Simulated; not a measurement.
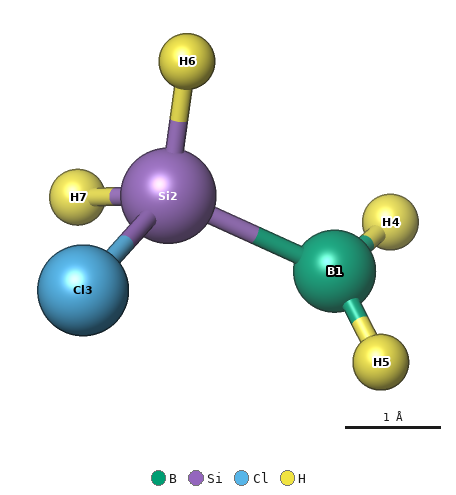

*The structure (ball-and-stick view, seen at a tilt; atoms are numbered from 1 in the order of the input).*

## BSiH4Cl: single-point calculation

The run: single-point calculation of BSiH4Cl. Method and program: RKS B3LYP-D4/def2-TZVPP.

The geometry comes from this level: PBE0-D4/def2-TZVP.

### The input
```yaml
crystal:
  periodic: [false, false, false]
  atoms:
    - {symbol: B, position_ang: [-1.039376, 0.023547, -0.666611]}
    - {symbol: Si, position_ang: [0.623736, -0.102626, 0.442427]}
    - {symbol: Cl, position_ang: [1.799298, 1.592905, 0.371055]}
    - {symbol: H, position_ang: [-1.778202, -0.917660, -0.682486]}
    - {symbol: H, position_ang: [-1.331401, 0.984756, -1.310308]}
    - {symbol: H, position_ang: [0.266987, -0.337500, 1.868063]}
    - {symbol: H, position_ang: [1.458959, -1.243425, -0.022141]}
basis:
  gaussian: {orbitals: def2-TZVPP}
hamiltonian: {xc: {name: B3LYP}, dispersion: d4}
```

Run on 2 threads of Intel Xeon, 11 GiB of memory available, shared host.

Command:
```bash
dft run in.yaml --threads 2 --pin off --events-out ev --progress --plain --max-ram 4352MiB
```

### What the program printed
```
Functional definition: B3LYP
  name "B3LYP"
  cite "Stephens, Devlin, Chabalowski & Frisch, J. Phys. Chem. 98, 11623 (1994) doi:10.1021/j100096a001"
  cite "Becke, Phys. Rev. A 38, 3098 (1988) doi:10.1103/PhysRevA.38.3098"
  cite "Lee, Yang & Parr, Phys. Rev. B 37, 785 (1988) doi:10.1103/PhysRevB.37.785"
  cite "Vosko, Wilk & Nusair, Can. J. Phys. 58, 1200 (1980) doi:10.1139/p80-159"
  parameter a0 = 0.2
  parameter ax = 0.72
  parameter ac = 0.81
  exchange = (1 - a0 - ax)*slater_x + ax*b88_x + a0*exact_x
  correlation = (1 - ac)*vwn_rpa_c + ac*lyp_c
1009 factors; their error is unknown
mean field evaluation 1: about -21142.6891 eV, gradient 2.0e1 eV
mean field evaluation 2: about -21143.3521 eV, gradient 1.4e1 eV
mean field evaluation 4: about -21143.9501 eV, gradient 6.6e-1 eV
mean field evaluation 8: about -21143.9779 eV, gradient 2.8e-1 eV
mean field -21143.97803955 eV, -777.0268610502 hartree, gradient 5.8e-5 eV, S^2 0.000000; 0 other end points of the search recorded, 0 dependent functions left out
reference -21143.97830294 eV, -777.0268707298 hartree; 20, 20 occupied and 151, 151 virtual orbitals, 1009 factors
Total energy: -21144.18821983 eV, -777.0345850332 hartree
```

### Summary

| quantity | value |
| --- | --- |
| outcome | converged |
| total energy | −21144.1882 eV |
| mean-field energy | −21143.9783 eV |
| dispersion energy | −0.2099 eV |
| SCF solution under orbital rotations | stable |
| wall time | 1.7 s (CPU time 3.2 s) |
| peak memory | 0.35 GiB |
